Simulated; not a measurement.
Run report: C₂H₆Cl₂Si, molecular dynamics (part 1 of 2)

System: C₂H₆Cl₂Si.
Method: RKS BLYP-d4/def2-SVP.

The geometry comes from this level: PBE0-D4/def2-TZVP. Figures and captions count atoms from 1; the log counts them from 0 in places.

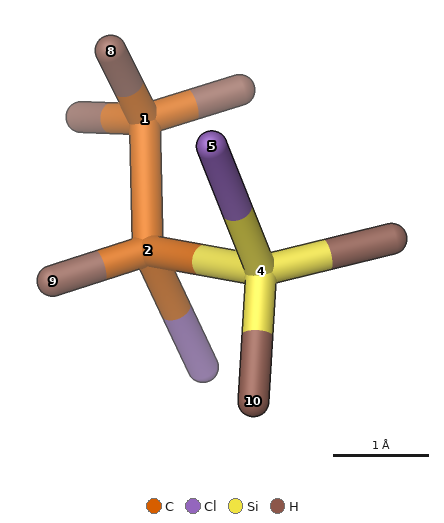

Fig. 1: The starting structure (stick view, seen at an oblique angle; atoms are numbered from 1 in the order of the input).

### Input file
```yaml
crystal:
  periodic: [false, false, false]
  atoms:
    - {symbol: C, position_ang: [-1.151743, -0.743241, 0.427362]}
    - {symbol: C, position_ang: [0.132535, 0.013991, 0.672375]}
    - {symbol: Cl, position_ang: [1.394732, -1.068618, 1.373207]}
    - {symbol: Si, position_ang: [0.978662, 0.694761, -0.861313]}
    - {symbol: Cl, position_ang: [-0.302078, 2.007817, -1.803903]}
    - {symbol: H, position_ang: [-1.544332, -1.160618, 1.356720]}
    - {symbol: H, position_ang: [-0.999735, -1.561829, -0.278944]}
    - {symbol: H, position_ang: [-1.900036, -0.064270, 0.009439]}
    - {symbol: H, position_ang: [-0.014333, 0.805828, 1.409309]}
    - {symbol: H, position_ang: [2.202910, 1.435295, -0.489077]}
    - {symbol: H, position_ang: [1.268818, -0.416115, -1.794775]}
basis:
  gaussian: {orbitals: def2-SVP}
hamiltonian: {xc: {name: BLYP}, dispersion: d4}
md: {timestep: 0.5 fs, n_steps: 30, ensemble: nvt_nose_hoover, temperature: 300, initial_velocities: maxwell_boltzmann, seed: 325}
```

Hardware: 4 threads of Arm Neoverse V2, 23 GiB of memory available, shared host.

Run as:
```bash
dft run in.yaml --threads 4 --pin off --events-out ev --progress --plain --max-ram 10444MiB
```

### Log
```
Functional definition: BLYP
  name "BLYP"
  cite "Becke, Phys. Rev. A 38, 3098 (1988) doi:10.1103/PhysRevA.38.3098"
  cite "Lee, Yang & Parr, Phys. Rev. B 37, 785 (1988) doi:10.1103/PhysRevB.37.785"
  parameter beta = 0.0042
  parameter a = 0.04918
  parameter b = 0.132
  parameter c = 0.2533
  parameter d = 0.349
  exchange = b88_x(beta = beta)
  correlation = lyp_c(a = a, b = b, c = c, d = d)
1250 factors; their error is unknown
mean field evaluation 1: about -35073.4417 eV, gradient 5.9e1 eV
mean field evaluation 2: about -35056.3924 eV, gradient 9.6e1 eV
mean field evaluation 4: about -35082.2131 eV, gradient 6.8e0 eV
mean field evaluation 8: about -35082.3293 eV, gradient 2.1e-1 eV
mean field evaluation 16: about -35082.2487 eV, gradient 4.6e-4 eV
mean field -35082.24873561 eV, -1289.2488614313 hartree, gradient 3.2e-5 eV, S^2 0.000000; 0 other end points of the search recorded, 0 dependent functions left out
the calculation of the forces begins
reference -35082.24907246 eV, -1289.2488738104 hartree; 33, 33 occupied and 79, 79 virtual orbitals, 1250 factors
md step     0: t =     0.00 fs  T =   300.0 K  F+E_penalty+E_count = -35082.89889429 eV  E_kin = 0.349002 eV  conserved = -35082.54989229 eV  (28 SCF iters)
these checks for a lower state are left out or cut short: starts, cluster_reference, orbital_swaps, neighbouring_geometries, increment
1250 factors; their error is unknown
mean field -35082.25300683 eV, -1289.2490183959 hartree, gradient 1.7e-5 eV, S^2 0.000000; 0 other end points of the search recorded, 0 dependent functions left out
the calculation of the forces begins
reference -35082.25334396 eV, -1289.2490307852 hartree; 33, 33 occupied and 79, 79 virtual orbitals, 1250 factors
md step     1: t =     0.50 fs  T =   303.5 K  F+E_penalty+E_count = -35082.90304554 eV  E_kin = 0.353052 eV  conserved = -35082.54999342 eV  (30 SCF iters, 3 dispersion substeps)
[... from here on the SCF iterations and repeated set-up lines of each step are left out, up to the last step ...]
md step     2: t =     1.00 fs  T =   300.3 K  F+E_penalty+E_count = -35082.89932641 eV  E_kin = 0.349303 eV  conserved = -35082.55002325 eV  (30 SCF iters, 3 dispersion substeps)
md step     3: t =     1.50 fs  T =   289.9 K  F+E_penalty+E_count = -35082.88727009 eV  E_kin = 0.337303 eV  conserved = -35082.54996676 eV  (30 SCF iters, 3 dispersion substeps)
md step     4: t =     2.00 fs  T =   273.3 K  F+E_penalty+E_count = -35082.86775895 eV  E_kin = 0.317927 eV  conserved = -35082.54983235 eV  (30 SCF iters, 3 dispersion substeps)
md step     5: t =     2.50 fs  T =   252.1 K  F+E_penalty+E_count = -35082.84290361 eV  E_kin = 0.293259 eV  conserved = -35082.54964660 eV  (31 SCF iters, 3 dispersion substeps)
md step     6: t =     3.00 fs  T =   228.8 K  F+E_penalty+E_count = -35082.81563366 eV  E_kin = 0.266194 eV  conserved = -35082.54944543 eV  (31 SCF iters, 3 dispersion substeps)
md step     7: t =     3.50 fs  T =   206.2 K  F+E_penalty+E_count = -35082.78913099 eV  E_kin = 0.239878 eV  conserved = -35082.54926565 eV  (31 SCF iters, 3 dispersion substeps)
md step     8: t =     4.00 fs  T =   186.6 K  F+E_penalty+E_count = -35082.76624490 eV  E_kin = 0.217129 eV  conserved = -35082.54913765 eV  (31 SCF iters, 3 dispersion substeps)
md step     9: t =     4.50 fs  T =   171.9 K  F+E_penalty+E_count = -35082.74900736 eV  E_kin = 0.199961 eV  conserved = -35082.54908091 eV  (31 SCF iters, 3 dispersion substeps)
md step    10: t =     5.00 fs  T =   162.7 K  F+E_penalty+E_count = -35082.73832646 eV  E_kin = 0.189277 eV  conserved = -35082.54909985 eV  (31 SCF iters, 3 dispersion substeps)
md step    11: t =     5.50 fs  T =   158.8 K  F+E_penalty+E_count = -35082.73390630 eV  E_kin = 0.184790 eV  conserved = -35082.54918545 eV  (31 SCF iters, 3 dispersion substeps)
md step    12: t =     6.00 fs  T =   159.2 K  F+E_penalty+E_count = -35082.73440066 eV  E_kin = 0.185180 eV  conserved = -35082.54931427 eV  (30 SCF iters, 3 dispersion substeps)
md step    13: t =     6.50 fs  T =   162.0 K  F+E_penalty+E_count = -35082.73779594 eV  E_kin = 0.188466 eV  conserved = -35082.54945105 eV  (31 SCF iters, 3 dispersion substeps)
md step    14: t =     7.00 fs  T =   165.5 K  F+E_penalty+E_count = -35082.74197602 eV  E_kin = 0.192576 eV  conserved = -35082.54955501 eV  (31 SCF iters, 3 dispersion substeps)
md step    15: t =     7.50 fs  T =   168.4 K  F+E_penalty+E_count = -35082.74536304 eV  E_kin = 0.195965 eV  conserved = -35082.54959129 eV  (31 SCF iters, 3 dispersion substeps)
md step    16: t =     8.00 fs  T =   170.3 K  F+E_penalty+E_count = -35082.74745389 eV  E_kin = 0.198146 eV  conserved = -35082.54954383 eV  (31 SCF iters, 3 dispersion substeps)
md step    17: t =     8.50 fs  T =   171.8 K  F+E_penalty+E_count = -35082.74903788 eV  E_kin = 0.199892 eV  conserved = -35082.54942925 eV  (31 SCF iters, 3 dispersion substeps)
md step    18: t =     9.00 fs  T =   174.5 K  F+E_penalty+E_count = -35082.75192163 eV  E_kin = 0.202963 eV  conserved = -35082.54929497 eV  (29 SCF iters, 3 dispersion substeps)
md step    19: t =     9.50 fs  T =   180.0 K  F+E_penalty+E_count = -35082.75818405 eV  E_kin = 0.209374 eV  conserved = -35082.54920474 eV  (31 SCF iters, 3 dispersion substeps)
md step    20: t =    10.00 fs  T =   189.5 K  F+E_penalty+E_count = -35082.76921038 eV  E_kin = 0.220462 eV  conserved = -35082.54920810 eV  (31 SCF iters, 3 dispersion substeps)
md step    21: t =    10.50 fs  T =   203.0 K  F+E_penalty+E_count = -35082.78493003 eV  E_kin = 0.236144 eV  conserved = -35082.54931940 eV  (30 SCF iters, 3 dispersion substeps)
md step    22: t =    11.00 fs  T =   218.9 K  F+E_penalty+E_count = -35082.80360043 eV  E_kin = 0.254706 eV  conserved = -35082.54951053 eV  (30 SCF iters, 3 dispersion substeps)
md step    23: t =    11.50 fs  T =   234.9 K  F+E_penalty+E_count = -35082.82223406 eV  E_kin = 0.273218 eV  conserved = -35082.54972556 eV  (31 SCF iters, 3 dispersion substeps)
md step    24: t =    12.00 fs  T =   247.9 K  F+E_penalty+E_count = -35082.83746214 eV  E_kin = 0.288370 eV  conserved = -35082.54990337 eV  (31 SCF iters, 3 dispersion substeps)
md step    25: t =    12.50 fs  T =   255.6 K  F+E_penalty+E_count = -35082.84648370 eV  E_kin = 0.297404 eV  conserved = -35082.54999909 eV  (30 SCF iters, 3 dispersion substeps)
md step    26: t =    13.00 fs  T =   256.9 K  F+E_penalty+E_count = -35082.84777645 eV  E_kin = 0.298815 eV  conserved = -35082.54999417 eV  (30 SCF iters, 3 dispersion substeps)
md step    27: t =    13.50 fs  T =   251.6 K  F+E_penalty+E_count = -35082.84140125 eV  E_kin = 0.292652 eV  conserved = -35082.54989672 eV  (30 SCF iters, 3 dispersion substeps)
md step    28: t =    14.00 fs  T =   241.0 K  F+E_penalty+E_count = -35082.82888916 eV  E_kin = 0.280416 eV  conserved = -35082.54973358 eV  (30 SCF iters, 3 dispersion substeps)
md step    29: t =    14.50 fs  T =   227.5 K  F+E_penalty+E_count = -35082.81281737 eV  E_kin = 0.264645 eV  conserved = -35082.54954346 eV  (30 SCF iters, 3 dispersion substeps)
these checks for a lower state are left out or cut short: starts, cluster_reference, orbital_swaps, neighbouring_geometries, increment
1250 factors; their error is unknown
mean field -35082.15718540 eV, -1289.2454970232 hartree, gradient 2.0e-5 eV, S^2 0.000000; 0 other end points of the search recorded, 0 dependent functions left out
the calculation of the forces begins
reference -35082.15752681 eV, -1289.2455095698 hartree; 33, 33 occupied and 79, 79 virtual orbitals, 1250 factors
1250 factors; their error is unknown
mean field evaluation 256: about -35082.2265 eV, gradient 1.7e0 eV
mean field -35082.15718540 eV, -1289.2454970232 hartree, gradient 2.2e-5 eV, S^2 0.000000; 1 other end points of the search recorded, 0 dependent functions left out
the calculation of the forces begins
reference -35082.15752681 eV, -1289.2455095698 hartree; 33, 33 occupied and 79, 79 virtual orbitals, 1250 factors
md step    30: t =    15.00 fs  T =   213.5 K  F+E_penalty+E_count = -35082.79620956 eV  E_kin = 0.248323 eV  conserved = -35082.54936476 eV  (29 SCF iters, 3 dispersion substeps)
```

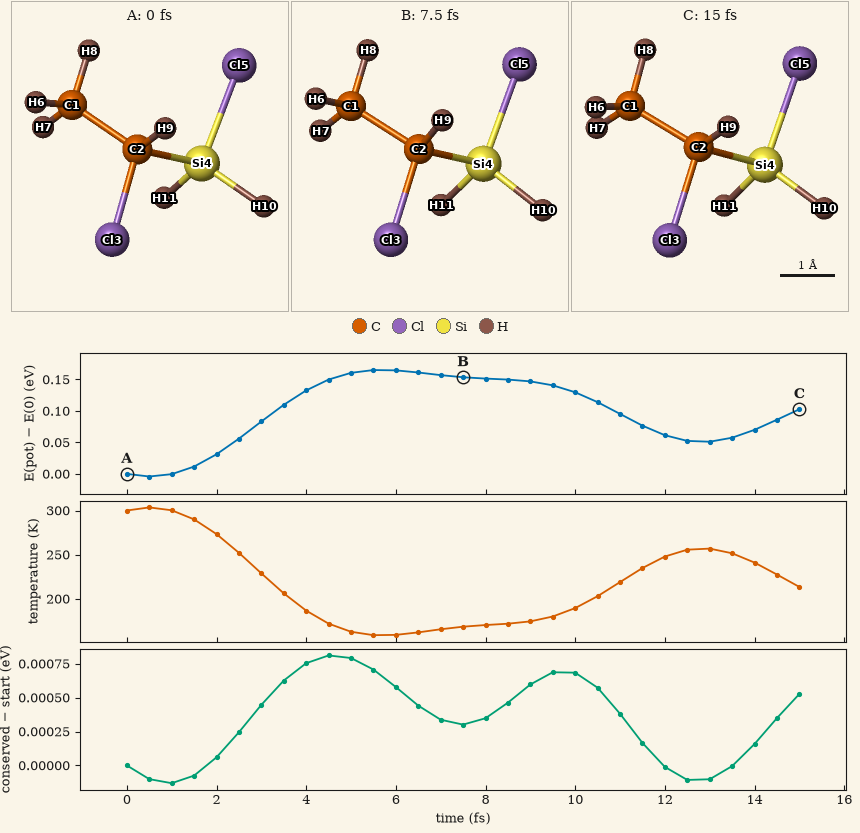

Fig. 2: Frames of the molecular dynamics (ball-and-stick, seen at a tilt) above the curves, on which the letters mark them. The trajectory kept here has 31 frames over 15 fs. The temperature starts at 300 K, ranges from 159 to 303 K and averages 213 K over the second half. The potential energy ends 0.103 eV above its first value. The conserved quantity stays within 0.00094 eV. After an unweighted best fit of the last frame on the first, the root-mean-square displacement is 0.09 Å.

```
Total energy: -35082.79655097 eV, -1289.2689932746 hartree
Atom 0 at    -1.154429    -0.774991     0.497624 Å, force    -0.907797     0.308471    -0.798834 eV/Å
Atom 1 at     0.105854     0.060755     0.692781 Å, force     0.323145     0.069418     0.166192 eV/Å
Atom 2 at     1.389010    -1.115838     1.367886 Å, force     0.278421     0.162839     0.232799 eV/Å
Atom 3 at     1.024480     0.734130    -0.850633 Å, force    -0.566964    -0.110069     0.533040 eV/Å
Atom 4 at    -0.326907     2.022659    -1.852187 Å, force     0.295771    -0.158943     0.013881 eV/Å
Atom 5 at    -1.464362    -1.178093     1.493810 Å, force    -0.347776     0.256067    -0.410813 eV/Å
Atom 6 at    -1.043156    -1.659460    -0.194050 Å, force     0.403617     0.481565     0.389816 eV/Å
Atom 7 at    -1.943056    -0.131750    -0.033305 Å, force     0.437607    -0.498836     0.921066 eV/Å
Atom 8 at    -0.016685     0.882263     1.467733 Å, force    -0.029670    -0.691284    -0.497963 eV/Å
Atom 9 at     2.234479     1.446322    -0.377653 Å, force     0.109212     0.278921    -0.083026 eV/Å
Atom 10 at     1.393888    -0.458149    -1.636591 Å, force     0.004434    -0.098148    -0.466159 eV/Å
Dipole moment:    -0.114941     0.005052     0.054473 e Å
```

### Trajectory as extended XYZ (Å, eV, eV/Å), 31 frames, from step=0 to step=30
```
11
Properties=species:S:1:pos:R:3:forces:R:3 step=0 time_fs=0.0 energy=-35082.89889 temperature=300.0
C    -1.1517   -0.7432    0.4274   -0.0368   0.0785   0.0071
C     0.1325    0.0140    0.6724   -0.1523   0.1442  -0.2208
Cl    1.3947   -1.0686    1.3732    0.6748  -0.6080   0.4450
Si    0.9787    0.6948   -0.8613    0.3492  -0.1008  -0.0562
Cl   -0.3021    2.0078   -1.8039   -0.5105   0.5025  -0.3554
H    -1.5443   -1.1606    1.3567   -0.2168  -0.2256   0.4584
H    -0.9997   -1.5618   -0.2789    0.0633  -0.4175  -0.3522
H    -1.9000   -0.0643    0.0094   -0.3821   0.3163  -0.2123
H    -0.0143    0.8058    1.4093   -0.1078   0.4327   0.3322
H     2.2029    1.4353   -0.4891    0.2382   0.0927   0.0852
H     1.2688   -0.4161   -1.7948    0.0808  -0.2149  -0.1311
11
Properties=species:S:1:pos:R:3:forces:R:3 step=1 time_fs=0.5 energy=-35082.90305 temperature=303.5
C    -1.1501   -0.7452    0.4299   -0.2141   0.2101  -0.1535
C     0.1344    0.0154    0.6722   -0.2974   0.1750  -0.1077
Cl    1.3940   -1.0700    1.3726    0.6728  -0.5656   0.4566
Si    0.9798    0.6967   -0.8611    0.2310  -0.2188  -0.0822
Cl   -0.3027    2.0081   -1.8053   -0.4799   0.4813  -0.3508
H    -1.5529   -1.1537    1.3588   -0.1482  -0.2639   0.4794
H    -0.9925   -1.5688   -0.2748   -0.0168  -0.3103  -0.2886
H    -1.9081   -0.0571    0.0216   -0.1604   0.1145  -0.2007
H    -0.0317    0.8079    1.4095   -0.0078   0.3602   0.2745
H     2.1983    1.4273   -0.4824    0.3581   0.1882   0.1054
H     1.2754   -0.4239   -1.7845    0.0626  -0.1706  -0.1324
11
Properties=species:S:1:pos:R:3:forces:R:3 step=2 time_fs=1.0 energy=-35082.89933 temperature=300.3
C    -1.1485   -0.7472    0.4323   -0.4064   0.3057  -0.2875
C     0.1361    0.0169    0.6720   -0.4495   0.2310   0.0306
Cl    1.3933   -1.0714    1.3720    0.6693  -0.5228   0.4673
Si    0.9810    0.6985   -0.8608    0.1263  -0.3357  -0.1128
Cl   -0.3034    2.0083   -1.8066   -0.4481   0.4592  -0.3453
H    -1.5617   -1.1475    1.3620   -0.0634  -0.2831   0.4559
H    -0.9854   -1.5766   -0.2713   -0.0997  -0.1807  -0.2045
H    -1.9166   -0.0496    0.0334    0.0641  -0.0908  -0.1893
H    -0.0491    0.8108    1.4103    0.0996   0.2598   0.1900
H     2.1945    1.4199   -0.4755    0.4656   0.2752   0.1228
H     1.2821   -0.4320   -1.7745    0.0421  -0.1177  -0.1274
11
Properties=species:S:1:pos:R:3:forces:R:3 step=3 time_fs=1.5 energy=-35082.88727 temperature=289.9
C    -1.1470   -0.7491    0.4348   -0.5989   0.3634  -0.3817
C     0.1378    0.0185    0.6718   -0.6052   0.3009   0.1824
Cl    1.3926   -1.0728    1.3714    0.6645  -0.4800   0.4769
Si    0.9822    0.7004   -0.8606    0.0418  -0.4458  -0.1437
Cl   -0.3041    2.0086   -1.8080   -0.4154   0.4363  -0.3389
H    -1.5708   -1.1419    1.3663    0.0358  -0.2853   0.3919
H    -0.9785   -1.5848   -0.2683   -0.1819  -0.0400  -0.1093
H    -1.9249   -0.0424    0.0446    0.2742  -0.2838  -0.1844
H    -0.0662    0.8143    1.4116    0.2117   0.1429   0.0895
H     2.1919    1.4130   -0.4683    0.5535   0.3495   0.1350
H     1.2889   -0.4404   -1.7648    0.0199  -0.0581  -0.1177
11
Properties=species:S:1:pos:R:3:forces:R:3 step=4 time_fs=2.0 energy=-35082.86776 temperature=273.3
C    -1.1456   -0.7509    0.4371   -0.7786   0.3867  -0.4309
C     0.1393    0.0201    0.6716   -0.7598   0.3726   0.3354
Cl    1.3920   -1.0743    1.3708    0.6583  -0.4373   0.4853
Si    0.9834    0.7022   -0.8604   -0.0170  -0.5437  -0.1705
Cl   -0.3048    2.0089   -1.8094   -0.3821   0.4129  -0.3318
H    -1.5797   -1.1370    1.3715    0.1455  -0.2740   0.2955
H    -0.9720   -1.5931   -0.2656   -0.2598   0.1008  -0.0126
H    -1.9326   -0.0358    0.0555    0.4566  -0.4529  -0.1897
H    -0.0828    0.8181    1.4131    0.3249   0.0215  -0.0156
H     2.1905    1.4070   -0.4608    0.6153   0.4073   0.1399
H     1.2958   -0.4490   -1.7554   -0.0034   0.0062  -0.1050
11
Properties=species:S:1:pos:R:3:forces:R:3 step=5 time_fs=2.5 energy=-35082.84290 temperature=252.1
C    -1.1443   -0.7526    0.4394   -0.9353   0.3828  -0.4360
C     0.1407    0.0217    0.6716   -0.9081   0.4356   0.4783
Cl    1.3914   -1.0758    1.3703    0.6506  -0.3948   0.4923
Si    0.9846    0.7040   -0.8602   -0.0457  -0.6251  -0.1891
Cl   -0.3056    2.0093   -1.8109   -0.3486   0.3890  -0.3239
H    -1.5883   -1.1328    1.3774    0.2602  -0.2538   0.1783
H    -0.9661   -1.6011   -0.2629   -0.3305   0.2317   0.0774
H    -1.9391   -0.0303    0.0658    0.6030  -0.5902  -0.2066
H    -0.0987    0.8220    1.4145    0.4352  -0.0937  -0.1150
H     2.1907    1.4020   -0.4530    0.6462   0.4459   0.1354
H     1.3027   -0.4576   -1.7463   -0.0269   0.0726  -0.0911
11
Properties=species:S:1:pos:R:3:forces:R:3 step=6 time_fs=3.0 energy=-35082.81563 temperature=228.8
C    -1.1433   -0.7543    0.4415   -1.0608   0.3598  -0.4025
C     0.1419    0.0235    0.6716   -1.0449   0.4813   0.6021
Cl    1.3909   -1.0773    1.3698    0.6414  -0.3526   0.4978
Si    0.9858    0.7057   -0.8600   -0.0427  -0.6866  -0.1961
Cl   -0.3064    2.0097   -1.8123   -0.3151   0.3648  -0.3154
H    -1.5963   -1.1291    1.3838    0.3738  -0.2291   0.0524
H    -0.9611   -1.6086   -0.2600   -0.3913   0.3446   0.1541
H    -1.9443   -0.0262    0.0757    0.7080  -0.6913  -0.2352
H    -0.1135    0.8257    1.4157    0.5383  -0.1939  -0.2000
H     2.1924    1.3980   -0.4448    0.6434   0.4640   0.1203
H     1.3094   -0.4659   -1.7373   -0.0502   0.1388  -0.0776
11
Properties=species:S:1:pos:R:3:forces:R:3 step=7 time_fs=3.5 energy=-35082.78913 temperature=206.2
C    -1.1424   -0.7558    0.4436   -1.1489   0.3257  -0.3379
C     0.1430    0.0253    0.6717   -1.1654   0.5038   0.7000
Cl    1.3904   -1.0789    1.3694    0.6307  -0.3107   0.5019
Si    0.9869    0.7073   -0.8599   -0.0085  -0.7269  -0.1892
Cl   -0.3071    2.0101   -1.8138   -0.2819   0.3406  -0.3065
H    -1.6034   -1.1261    1.3903    0.4801  -0.2041  -0.0701
H    -0.9569   -1.6153   -0.2567   -0.4402   0.4336   0.2124
H    -1.9477   -0.0238    0.0850    0.7691  -0.7538  -0.2746
H    -0.1270    0.8290    1.4164    0.6305  -0.2726  -0.2644
H     2.1956    1.3952   -0.4363    0.6070   0.4619   0.0942
H     1.3161   -0.4740   -1.7286   -0.0724   0.2026  -0.0658
11
Properties=species:S:1:pos:R:3:forces:R:3 step=8 time_fs=4.0 energy=-35082.76624 temperature=186.6
C    -1.1418   -0.7574    0.4456   -1.1950   0.2865  -0.2499
C     0.1437    0.0273    0.6720   -1.2657   0.4991   0.7671
Cl    1.3900   -1.0805    1.3690    0.6187  -0.2693   0.5047
Si    0.9881    0.7089   -0.8597    0.0535  -0.7459  -0.1673
Cl   -0.3080    2.0105   -1.8153   -0.2494   0.3163  -0.2971
H    -1.6093   -1.1235    1.3966    0.5737  -0.1819  -0.1795
H    -0.9539   -1.6209   -0.2530   -0.4760   0.4945   0.2492
H    -1.9493   -0.0232    0.0937    0.7851  -0.7768  -0.3238
H    -0.1390    0.8315    1.4164    0.7086  -0.3256  -0.3039
H     2.2003    1.3934   -0.4277    0.5394   0.4411   0.0575
H     1.3226   -0.4816   -1.7200   -0.0930   0.2619  -0.0571
11
Properties=species:S:1:pos:R:3:forces:R:3 step=9 time_fs=4.5 energy=-35082.74901 temperature=171.9
C    -1.1414   -0.7588    0.4476   -1.1958   0.2468  -0.1457
C     0.1442    0.0293    0.6724   -1.3426   0.4655   0.8008
Cl    1.3896   -1.0821    1.3686    0.6052  -0.2285   0.5060
Si    0.9893    0.7104   -0.8596    0.1380  -0.7451  -0.1305
Cl   -0.3088    2.0110   -1.8168   -0.2175   0.2922  -0.2874
H    -1.6138   -1.1213    1.4025    0.6501  -0.1647  -0.2678
H    -0.9519   -1.6254   -0.2486   -0.4977   0.5247   0.2626
H    -1.9490   -0.0244    0.1016    0.7561  -0.7600  -0.3814
H    -0.1493    0.8333    1.4158    0.7701  -0.3504  -0.3160
H     2.2062    1.3927   -0.4188    0.4455   0.4047   0.0117
H     1.3289   -0.4885   -1.7115   -0.1114   0.3148  -0.0523
```

Run time: the run behind this (11 atoms in its input) needed 34 s of wall time on 4 threads of Arm Neoverse V2. The machine was shared with other jobs. The program was a development build.
